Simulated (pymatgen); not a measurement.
# NiP₃ seen with X-rays and with neutrons

NiP₃ (space group Im3̄, No. 204), with a = 7.816 Å. Both patterns were computed from this one structure by kinematic theory, for Cu Kα₁ radiation (1.5406 Å) and neutrons of 1.5402 Å (nuclear scattering alone). The axis Q = 4π sin θ/λ doesn’t depend on the wavelength, so lines of the same planes stand at the same place.

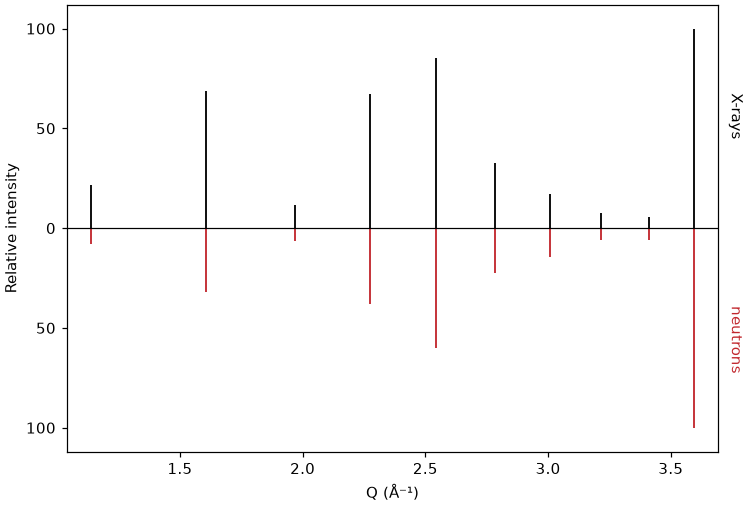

(420), at d = 1.748 Å, is the strongest line with both in the range shown. (200) goes from 69 % with X-rays to 32 % with neutrons. X-rays scatter from electrons, so Ni with 28 of them outweighs P with 15, and the atoms' scattering falls off towards high Q. Neutrons scatter from nuclei, without such a fall-off, and with scattering lengths that have nothing to do with the number of electrons: 10.3 fm for Ni and 5.1 fm for P. The X-ray pattern was computed with the atoms at rest, the neutron pattern with B factors of 0.6 to 0.9 Å². Both patterns are scaled to their strongest line in the range shown; lines under about 0.5 % are missing.

Run times and hardware (pymatgen, NiP3), all on 1 thread of Arm Neoverse V1, shared host:

| run | wall time |
| --- | --- |
| X-ray powder pattern | 1.4 s |
| neutron powder pattern | 1.5 s |
